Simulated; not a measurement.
# W: reflectivity from infrared to ultraviolet

W in the cubic space group Fm3̄m, a = 4.060 Å. The program computed the response with PBE, for independent particles, on a mesh of 17 × 17 × 17 k-points. The carriers enter as a Drude term with a damping of 0.10 eV, which is set by hand.

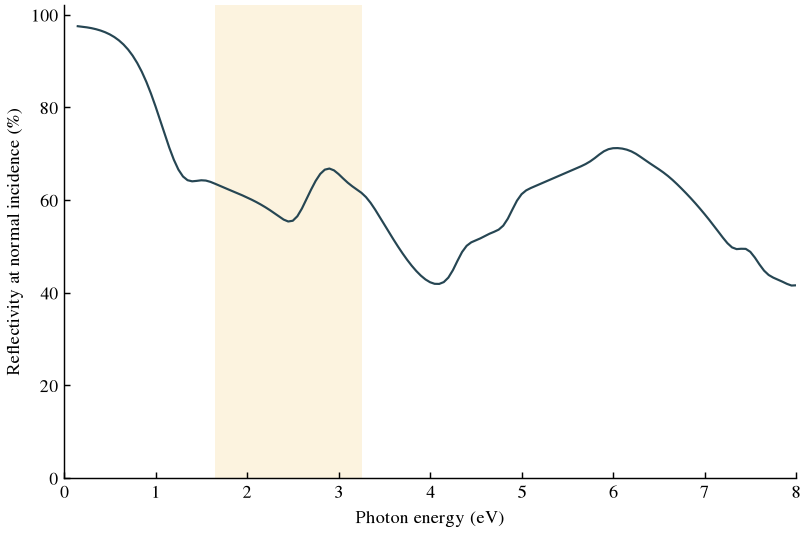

At 0.5 eV the metal reflects 96 % of the light. Within the visible range (shaded) the value runs between 55 and 67 %. The carriers alone would have a plasma energy of 8.0 eV; transitions between bands shape the curve as well.

Local fields are left out. Spin–orbit coupling, sizeable for W, isn't included. W normally takes another structure (Im3̄m).

The underlying crystal structure is not the ambient form of W, or its cell was measured under non-ambient conditions.

The run (SCF and optical response, PBE, W, 1 atom, k-mesh 12×12×12, cutoff 420 eV, dense mesh 17×17×17) took 30 s on 2 threads of Arm Neoverse V1, shared host.
